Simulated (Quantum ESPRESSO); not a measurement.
## YN: band-structure run

YN (Fm-3m, 2 atoms in the cell), computed with Kohn-Sham DFT of a periodic cell, B86bPBE, spin-orbit coupling, PseudoDojo 0.4 FR PBE stringent (Quantum ESPRESSO 7.5).

The structure derives from an entry of the Crystallography Open Database.

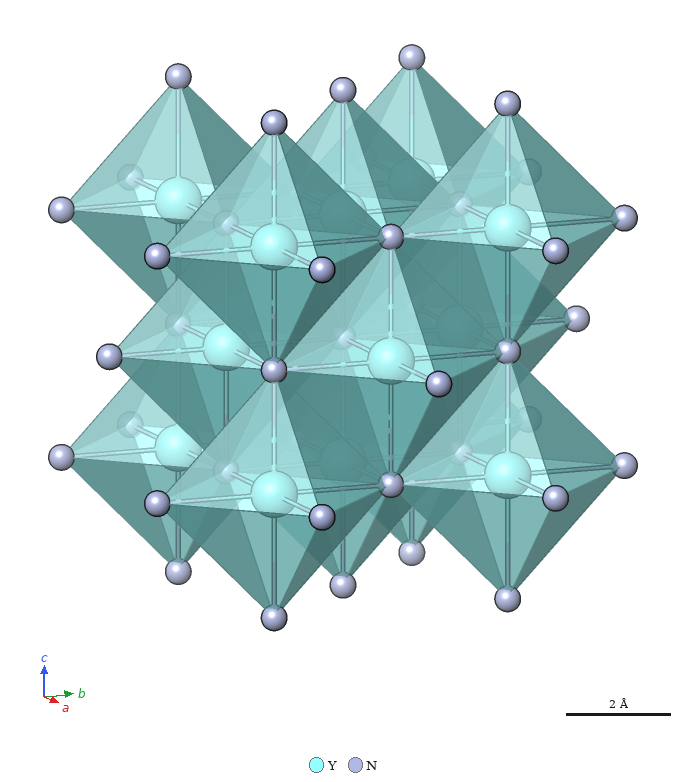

Figure 1. The structure (polyhedral view of the cell 4 times as large as that of the calculation, set on its symmetry axes, seen slightly off an axis; polyhedra are completed across the faces of the cell).

**The input**
```
&CONTROL
  calculation = 'scf'
  prefix = 'pwscf'
  outdir = './tmp'
  pseudo_dir = './pseudo'
  tprnfor = .true.
  tstress = .true.
  disk_io = 'low'
/
&SYSTEM
  ibrav = 0
  nat = 2
  ntyp = 2
  ecutwfc = 84
  nbnd = 34
  input_dft = 'b86bpbe'
  occupations = 'smearing'
  smearing = 'mv'
  degauss = 0.00999582
  noncolin = .true.
  lspinorb = .true.
  starting_magnetization(1) = 0.0455
  angle1(1) = 54.74
  angle2(1) = 45
  starting_magnetization(2) = 0
/
&ELECTRONS
  conv_thr = 4d-10
  electron_maxstep = 120
  mixing_beta = 0.3
/
ATOMIC_SPECIES
Y     88.9058 Y.upf
N     14.0070 N.upf
CELL_PARAMETERS angstrom
   0.0000000000    2.4385000000    2.4385000000
   2.4385000000    0.0000000000    2.4385000000
   2.4385000000    2.4385000000    0.0000000000
ATOMIC_POSITIONS angstrom
Y      0.0000000000    0.0000000000    0.0000000000
N      2.4385000000    2.4385000000    2.4385000000
K_POINTS automatic
9 9 9 0 0 0
```

**File bands.in**
```
&CONTROL
  calculation = 'bands'
  prefix = 'pwscf'
  outdir = './tmp'
  pseudo_dir = './pseudo'
  disk_io = 'low'
  verbosity = 'high'
/
&SYSTEM
  ibrav = 0
  nat = 2
  ntyp = 2
  ecutwfc = 84
  nbnd = 34
  input_dft = 'b86bpbe'
  occupations = 'smearing'
  smearing = 'mv'
  degauss = 0.00999582
  noncolin = .true.
  lspinorb = .true.
  starting_magnetization(1) = 0.0455
  angle1(1) = 54.74
  angle2(1) = 45
  starting_magnetization(2) = 0
/
&ELECTRONS
  conv_thr = 1d-08
  electron_maxstep = 120
  mixing_beta = 0.3
  diago_full_acc = .true.
/
ATOMIC_SPECIES
Y     88.9058 Y.upf
N     14.0070 N.upf
CELL_PARAMETERS angstrom
   0.0000000000    2.4385000000    2.4385000000
   2.4385000000    0.0000000000    2.4385000000
   2.4385000000    2.4385000000    0.0000000000
ATOMIC_POSITIONS angstrom
Y      0.0000000000    0.0000000000    0.0000000000
N      2.4385000000    2.4385000000    2.4385000000
K_POINTS crystal
60
 0.0000000000  0.0000000000  0.0000000000 1
 0.0625000000  0.0000000000  0.0625000000 1
 0.1250000000  0.0000000000  0.1250000000 1
 0.1875000000  0.0000000000  0.1875000000 1
 0.2500000000  0.0000000000  0.2500000000 1
 0.3125000000  0.0000000000  0.3125000000 1
 0.3750000000  0.0000000000  0.3750000000 1
 0.4375000000  0.0000000000  0.4375000000 1
 0.5000000000  0.0000000000  0.5000000000 1
 0.5000000000  0.0625000000  0.5625000000 1
 0.5000000000  0.1250000000  0.6250000000 1
 0.5000000000  0.1875000000  0.6875000000 1
 0.5000000000  0.2500000000  0.7500000000 1
 0.4375000000  0.3125000000  0.7500000000 1
 0.3750000000  0.3750000000  0.7500000000 1
 0.3375000000  0.3375000000  0.6750000000 1
 0.3000000000  0.3000000000  0.6000000000 1
 0.2625000000  0.2625000000  0.5250000000 1
 0.2250000000  0.2250000000  0.4500000000 1
 0.1875000000  0.1875000000  0.3750000000 1
 0.1500000000  0.1500000000  0.3000000000 1
 0.1125000000  0.1125000000  0.2250000000 1
 0.0750000000  0.0750000000  0.1500000000 1
 0.0375000000  0.0375000000  0.0750000000 1
 0.0000000000  0.0000000000  0.0000000000 1
 0.0625000000  0.0625000000  0.0625000000 1
 0.1250000000  0.1250000000  0.1250000000 1
 0.1875000000  0.1875000000  0.1875000000 1
 0.2500000000  0.2500000000  0.2500000000 1
 0.3125000000  0.3125000000  0.3125000000 1
 0.3750000000  0.3750000000  0.3750000000 1
 0.4375000000  0.4375000000  0.4375000000 1
 0.5000000000  0.5000000000  0.5000000000 1
 0.5250000000  0.4500000000  0.5250000000 1
 0.5500000000  0.4000000000  0.5500000000 1
 0.5750000000  0.3500000000  0.5750000000 1
 0.6000000000  0.3000000000  0.6000000000 1
 0.6250000000  0.2500000000  0.6250000000 1
 0.5833333333  0.2500000000  0.6666666667 1
 0.5416666667  0.2500000000  0.7083333333 1
 0.5000000000  0.2500000000  0.7500000000 1
 0.5000000000  0.2857142857  0.7142857143 1
 0.5000000000  0.3214285714  0.6785714286 1
 0.5000000000  0.3571428571  0.6428571429 1
 0.5000000000  0.3928571429  0.6071428571 1
 0.5000000000  0.4285714286  0.5714285714 1
 0.5000000000  0.4642857143  0.5357142857 1
 0.5000000000  0.5000000000  0.5000000000 1
 0.4821428571  0.4821428571  0.5357142857 1
 0.4642857143  0.4642857143  0.5714285714 1
 0.4464285714  0.4464285714  0.6071428571 1
 0.4285714286  0.4285714286  0.6428571429 1
 0.4107142857  0.4107142857  0.6785714286 1
 0.3928571429  0.3928571429  0.7142857143 1
 0.3750000000  0.3750000000  0.7500000000 1
 0.6250000000  0.2500000000  0.6250000000 1
 0.5937500000  0.1875000000  0.5937500000 1
 0.5625000000  0.1250000000  0.5625000000 1
 0.5312500000  0.0625000000  0.5312500000 1
 0.5000000000  0.0000000000  0.5000000000 1
```

Run on 1 thread of Arm Neoverse V2, 24 GiB of memory available, shared host.

Command:
```bash
OMP_NUM_THREADS=1 pw.x -in pw.in > pw.out
OMP_NUM_THREADS=1 pw.x -in bands.in > bands.out
```

**The program's output**
```
This program is part of the open-source Quantum ESPRESSO suite
     for quantum simulation of materials; please cite
         "P. Giannozzi et al., J. Phys.:Condens. Matter 21 395502 (2009);
         "P. Giannozzi et al., J. Phys.:Condens. Matter 29 465901 (2017);
         "P. Giannozzi et al., J. Chem. Phys. 152 154105 (2020);
          URL
     in publications or presentations arising from this work. More details at

     IMPORTANT: XC functional enforced from input :
     Exchange-correlation= B86BPBE
                           (   1   4  22   4   0   0   0)
     Any further DFT definition will be discarded
     Please, verify this is what you really want

     Fixed quantization axis for GGA:     0.577382    0.577382    0.577288
     Message from routine setup:
     using ibrav=0 with symmetry is DISCOURAGED, use correct ibrav instead

     G-vector sticks info
     --------------------
     sticks:   dense  smooth     PW     G-vecs:    dense   smooth      PW
     Sum         967     967    301                20179    20179    3383

     Using Slab Decomposition

     bravais-lattice index     =            0
     lattice parameter (alat)  =       6.5168  a.u.
     unit-cell volume          =     195.7018 (a.u.)^3
     number of atoms/cell      =            2
     number of atomic types    =            2
     number of electrons       =        16.00
     number of Kohn-Sham states=           34
     kinetic-energy cutoff     =      84.0000  Ry
     charge density cutoff     =     336.0000  Ry
     scf convergence threshold =      4.0E-10
     mixing beta               =       0.3000
     number of iterations used =            8  plain     mixing
     Exchange-correlation= B86BPBE
                           (   1   4  22   4   0   0   0)
     Noncollinear calculation with spin-orbit

     celldm(1)=   6.516833  celldm(2)=   0.000000  celldm(3)=   0.000000
     celldm(4)=   0.000000  celldm(5)=   0.000000  celldm(6)=   0.000000

     crystal axes: (cart. coord. in units of alat)
               a(1) = (   0.000000   0.707107   0.707107 )
               a(2) = (   0.707107   0.000000   0.707107 )
               a(3) = (   0.707107   0.707107   0.000000 )

     reciprocal axes: (cart. coord. in units 2 pi/alat)
               b(1) = ( -0.707107  0.707107  0.707107 )
               b(2) = (  0.707107 -0.707107  0.707107 )
               b(3) = (  0.707107  0.707107 -0.707107 )

     PseudoPot. # 1 for Y  read from file:
     Y.upf
     Pseudo is Norm-conserving + core correction, Zval = 11.0
     Generated using ONCVPSP code by D. R. Hamann
     Using radial grid of 1766 points, 10 beta functions with:
                l(1) =   0
                l(2) =   0
                l(3) =   1
                l(4) =   1
                l(5) =   1
                l(6) =   1
                l(7) =   2
                l(8) =   2
                l(9) =   2
               l(10) =   2

     PseudoPot. # 2 for N  read from file:
     N.upf
     Pseudo is Norm-conserving + core correction, Zval =  5.0
     Generated using ONCVPSP code by D. R. Hamann
     Using radial grid of 1058 points,  6 beta functions with:
                l(1) =   0
                l(2) =   0
                l(3) =   1
                l(4) =   1
                l(5) =   1
                l(6) =   1

     atomic species   valence    mass     pseudopotential
     Y                11.00    88.90580     Y ( 1.00)
     N                 5.00    14.00700     N ( 1.00)

      4 Sym. Ops., with inversion, found

   Cartesian axes

     site n.     atom                  positions (alat units)
         1        Y      tau(   1) = (   0.0000000   0.0000000   0.0000000  )
         2        N      tau(   2) = (   0.7071068   0.7071068   0.7071068  )

     number of k points=   205  Marzari-Vanderbilt smearing, width (Ry)=  0.0100

     Number of k-points >= 100: set verbosity='high' to print them.

     Dense  grid:    20179 G-vectors     FFT dimensions: (  40,  40,  40)

     Generating pointlists ...
     new r_m :   0.2917 (alat units)  1.9008 (a.u.) for type    1
     new r_m :   0.2917 (alat units)  1.9008 (a.u.) for type    2

     Initial potential from superposition of free atoms

     starting charge      15.9955, renormalised to      16.0000

 ==============================================================================
     atom number    1 relative position :    0.0000   0.0000   0.0000
     charge :     7.899348  (integrated on a sphere of radius 0.292)
     magnetization :          0.205434    0.205434    0.205401
     magnetization/charge:    0.026006    0.026006    0.026002
     polar coord.: r, theta, phi [deg] :     0.355803   54.740000   45.000000

 ==============================================================================

 ==============================================================================
     atom number    2 relative position :    0.7071   0.7071   0.7071
     charge :     4.772177  (integrated on a sphere of radius 0.292)
     magnetization :          0.014976    0.014976    0.014974
     magnetization/charge:    0.003138    0.003138    0.003138
     polar coord.: r, theta, phi [deg] :     0.025938   54.740000   45.000000

 ==============================================================================
     Starting wfcs are   28 randomized atomic wfcs +    6 random wfcs

     Self-consistent Calculation

     iteration #  1     ecut=    84.00 Ry     beta= 0.30
     Davidson diagonalization with overlap
     ethr =  1.00E-02,  avg # of iterations =  5.6

     total energy              =    -102.52796597 Ry
     estimated scf accuracy    <       0.77077477 Ry

     total magnetization       =     0.00     0.00     0.00 Bohr mag/cell
     absolute magnetization    =     0.03 Bohr mag/cell

     iteration #  2     ecut=    84.00 Ry     beta= 0.30
     Davidson diagonalization with overlap
     ethr =  4.82E-03,  avg # of iterations =  1.3

     total energy              =    -102.67418939 Ry
     estimated scf accuracy    <       0.02377489 Ry

     total magnetization       =     0.00     0.00     0.00 Bohr mag/cell
     absolute magnetization    =     0.05 Bohr mag/cell

     iteration #  3     ecut=    84.00 Ry     beta= 0.30
     Davidson diagonalization with overlap
     ethr =  1.49E-04,  avg # of iterations =  2.5

     total energy              =    -102.67687197 Ry
     estimated scf accuracy    <       0.00802301 Ry

     total magnetization       =     0.00     0.00     0.00 Bohr mag/cell
     absolute magnetization    =     0.04 Bohr mag/cell

     iteration #  4     ecut=    84.00 Ry     beta= 0.30
     Davidson diagonalization with overlap
     c_bands:  3 eigenvalues not converged
     ethr =  5.01E-05,  avg # of iterations =  1.9

     total energy              =    -102.67720567 Ry
     estimated scf accuracy    <       0.00090489 Ry

     total magnetization       =    -0.00    -0.00    -0.00 Bohr mag/cell
     absolute magnetization    =     0.01 Bohr mag/cell

     iteration #  5     ecut=    84.00 Ry     beta= 0.30
     Davidson diagonalization with overlap
     ethr =  5.66E-06,  avg # of iterations =  3.8

     total energy              =    -102.67722027 Ry
     estimated scf accuracy    <       0.00013724 Ry

     total magnetization       =    -0.00    -0.00    -0.00 Bohr mag/cell
     absolute magnetization    =     0.01 Bohr mag/cell

     iteration #  6     ecut=    84.00 Ry     beta= 0.30
     Davidson diagonalization with overlap
     ethr =  8.58E-07,  avg # of iterations =  1.6

     total energy              =    -102.67722462 Ry
     estimated scf accuracy    <       0.00002091 Ry

     total magnetization       =    -0.00    -0.00    -0.00 Bohr mag/cell
     absolute magnetization    =     0.01 Bohr mag/cell

     iteration #  7     ecut=    84.00 Ry     beta= 0.30
     Davidson diagonalization with overlap
     ethr =  1.31E-07,  avg # of iterations =  1.0

     total energy              =    -102.67722593 Ry
     estimated scf accuracy    <       0.00000455 Ry

     total magnetization       =    -0.00    -0.00    -0.00 Bohr mag/cell
     absolute magnetization    =     0.01 Bohr mag/cell

     iteration #  8     ecut=    84.00 Ry     beta= 0.30
     Davidson diagonalization with overlap
     ethr =  2.84E-08,  avg # of iterations =  2.0

     total energy              =    -102.67722757 Ry
     estimated scf accuracy    <       0.00000032 Ry

     total magnetization       =    -0.00    -0.00    -0.00 Bohr mag/cell
     absolute magnetization    =     0.00 Bohr mag/cell

     iteration #  9     ecut=    84.00 Ry     beta= 0.30
     Davidson diagonalization with overlap
     ethr =  1.99E-09,  avg # of iterations =  2.0

     total energy              =    -102.67722731 Ry
     estimated scf accuracy    <       0.00000159 Ry

     total magnetization       =    -0.00    -0.00    -0.00 Bohr mag/cell
     absolute magnetization    =     0.00 Bohr mag/cell

     iteration # 10     ecut=    84.00 Ry     beta= 0.30
     Davidson diagonalization with overlap
     ethr =  1.99E-09,  avg # of iterations =  2.0

     total energy              =    -102.67722758 Ry
     estimated scf accuracy    <       0.00000002 Ry

     total magnetization       =     0.00     0.00     0.00 Bohr mag/cell
     absolute magnetization    =     0.00 Bohr mag/cell

     iteration # 11     ecut=    84.00 Ry     beta= 0.30
     Davidson diagonalization with overlap
     ethr =  1.29E-10,  avg # of iterations =  1.1

     total energy              =    -102.67722758 Ry
     estimated scf accuracy    <          5.8E-09 Ry

     total magnetization       =     0.00     0.00     0.00 Bohr mag/cell
     absolute magnetization    =     0.00 Bohr mag/cell

     iteration # 12     ecut=    84.00 Ry     beta= 0.30
     Davidson diagonalization with overlap
     ethr =  3.61E-11,  avg # of iterations =  2.0

 ==============================================================================
     atom number    1 relative position :    0.0000   0.0000   0.0000
     charge :     7.764206  (integrated on a sphere of radius 0.292)
     magnetization :         -0.000006   -0.000006   -0.000006
     magnetization/charge:   -0.000001   -0.000001   -0.000001
     polar coord.: r, theta, phi [deg] :     0.000010  125.265003 -135.000000

 ==============================================================================

 ==============================================================================
     atom number    2 relative position :    0.7071   0.7071   0.7071
     charge :     5.268084  (integrated on a sphere of radius 0.292)
     magnetization :          0.000024    0.000024    0.000024
     magnetization/charge:    0.000005    0.000005    0.000005
     polar coord.: r, theta, phi [deg] :     0.000041   54.731795   45.000000

 ==============================================================================

     End of self-consistent calculation

     Number of k-points >= 100: set verbosity='high' to print the bands.

     the Fermi energy is    12.4026 ev

!    total energy              =    -102.67722758 Ry
     estimated scf accuracy    <          1.4E-10 Ry
     smearing contrib. (-TS)   =       0.00001059 Ry
     internal energy E=F+TS    =    -102.67723817 Ry

     The total energy is F=E-TS. E is the sum of the following terms:
     one-electron contribution =      -7.31199825 Ry
     hartree contribution      =      12.55625127 Ry
     xc contribution           =     -22.28305372 Ry
     ewald contribution        =     -85.63843747 Ry

     total magnetization       =     0.00     0.00     0.00 Bohr mag/cell
     absolute magnetization    =     0.00 Bohr mag/cell

     convergence has been achieved in  12 iterations

     Forces acting on atoms (cartesian axes, Ry/au):

     atom    1 type  1   force =     0.00000000    0.00000000    0.00000000
     atom    2 type  2   force =     0.00000000    0.00000000    0.00000000

     Total force =     0.000000     Total SCF correction =     0.000000

     Computing stress (Cartesian axis) and pressure

          total   stress  (Ry/bohr**3)                   (kbar)     P=       38.20
   0.00025965   0.00000000   0.00000000           38.20        0.00        0.00
   0.00000000   0.00025965   0.00000000            0.00       38.20        0.00
   0.00000000   0.00000000   0.00025965            0.00        0.00       38.20

=------------------------------------------------------------------------------=
   JOB DONE.
=------------------------------------------------------------------------------=
```

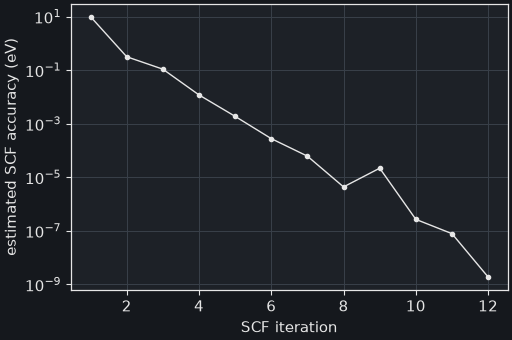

Figure 2. Convergence of the self-consistent field: estimated SCF accuracy against the iteration. The field takes 12 iterations in all.

**Key numbers**

- outcome: converged
- space group (tolerance 0.01 Å): Fm-3m (225)
- electrons treated: 16
- free energy: −1396.9948 eV
- Fermi energy: 12.403 eV
- gap on the k-point mesh: 0.24 eV
- gap on the band path: 0.18 eV
- net moment of the cell: 0.00 μB
- integrated absolute moment: 0.00 μB
- pressure: 3.82 GPa
- largest force (length of the vector): under 0.001 eV/Å
- wall time: 10 min
- peak memory: 0.64 GiB

**Notes**

The record of the run, not the program, notes: potentials made for another functional. Notes on the run: eigenvalues not converged. Points of doubt noted for this run: potentials made for another functional.
